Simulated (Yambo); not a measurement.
# CaF₂: absorption with the interaction of electron and hole

Fluorite (CaF₂), cubic, space group Fm3̄m (No. 225); a = 5.462 Å. Yambo solved the Bethe–Salpeter equation on PBE bands, whose empty ones were raised by 2.97 eV, with 3 filled and 4 empty bands. The dashed curve leaves the interaction of electron and hole out. All lines were widened by a Gaussian of 0.42 eV.

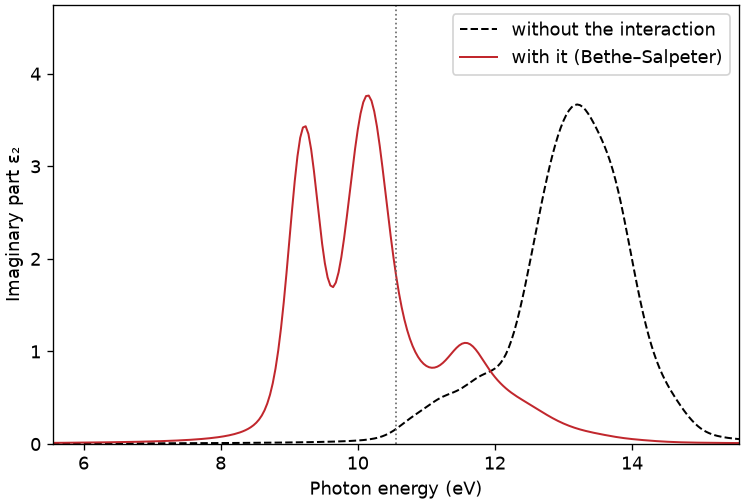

The dotted line marks the smallest vertical gap on the mesh, 10.55 eV. The run's lowest bright exciton lies at 9.21 eV, 1.34 eV below that gap: an electron and a hole bound to each other. The interaction adds strength to the first part of the spectrum.

On a mesh of 12 × 12 × 12 k-points a binding energy isn't settled, but the trend is clear. All energies rest on the gap that was put in, which can be off by over 1 eV. Only the bands nearest the gap take part, so both curves lack strength, most of all at high energy.

Values given without a source come from calculations.

Cost of the run (Yambo, BSE, from stored screening, PBE, CaF2, 3 atoms, k-mesh 12×12×12, cutoff 72 Ry, 4 empty bands): 4.7 min of wall time on 8 MPI ranks of Arm Neoverse V2, shared host. The earlier runs whose files it reads are not counted.
